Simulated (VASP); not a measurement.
# Which axis? Three views of FeSi₂

Linzhiite (FeSi₂), tetragonal, space group P4/mmm (No. 123), a = 2.655 Å and c = 5.073 Å. Cell and atoms were relaxed with PBEsol with D3(BJ) dispersion in VASP.

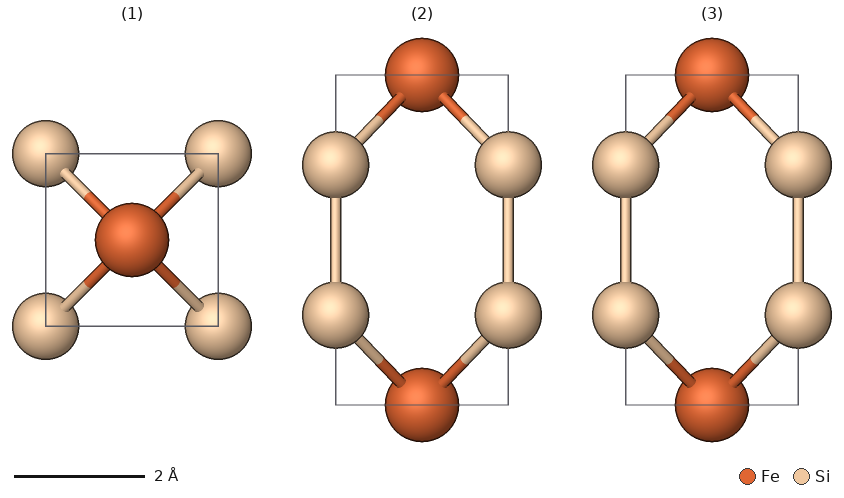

**Which panel looks down c?** Panel (1). Down c the outline of a tetragonal cell is a square, 2.65 Å on a side. The other two show rectangles of 2.65 by 5.07 Å.

Atoms that lie behind one another merge in such a view: the 10 balls drawn show at 6 places down a, 6 places down b and 5 places down c.

The relaxed cell's volume is 4.4 % smaller than the measured one.

The run (VASP, cell relaxation, PBEsol+D3(BJ), spin-polarised, FeSi2, 3 atoms, k-mesh 8×8×5, cutoff 520 eV) took 2 min on 2 MPI ranks of Intel Xeon Platinum 8488C (Sapphire Rapids), shared host.
